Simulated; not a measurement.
# Monte Carlo simulation of the spins in ZnCrF₆

ZnCrF₆ in the trigonal space group R3̄; a = 4.928 Å and c = 13.377 Å. Classical Heisenberg spins (512 of them), simulated by Monte Carlo with exchange couplings computed with PBEsol with a Hubbard term (U − J = 3.5 eV on Cr, a chosen value on which the result depends).

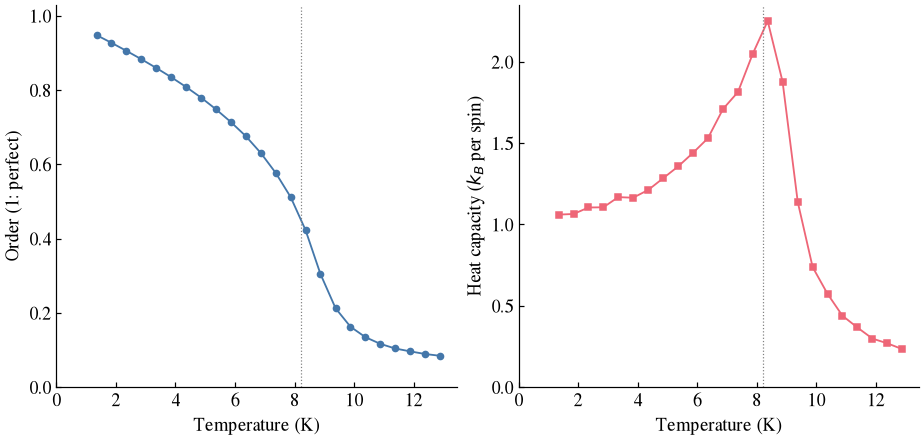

The heat capacity peaks near 8.2 K, where the ferromagnetic order breaks down; the grid of temperatures makes this uncertain by some 0.5 K. Mean-field theory with the same couplings puts the transition at 11.2 K, about 40 % higher, because it leaves out the fluctuations of neighbouring spins. Couplings and temperature belong to the order that was computed; the real material may order differently. Above the peak a little order remains because the simulated piece of crystal is finite, and the scatter of the points is statistical. Towards low temperature the heat capacity tends to one k_B per spin, not to zero: the spins are classical vectors.

The run says nothing on whether this crystal structure is the stable one.

Measured cost: 4.5 min on 4 threads of Intel Xeon Platinum 8559C (Emerald Rapids), shared host (SCF, exchange couplings and bands, from a saved state, PBEsol+U, spin-polarised, ZnCrF6, 8 atoms, k-mesh 8×8×8, cutoff 420 eV). The earlier runs whose files it reads are not counted.
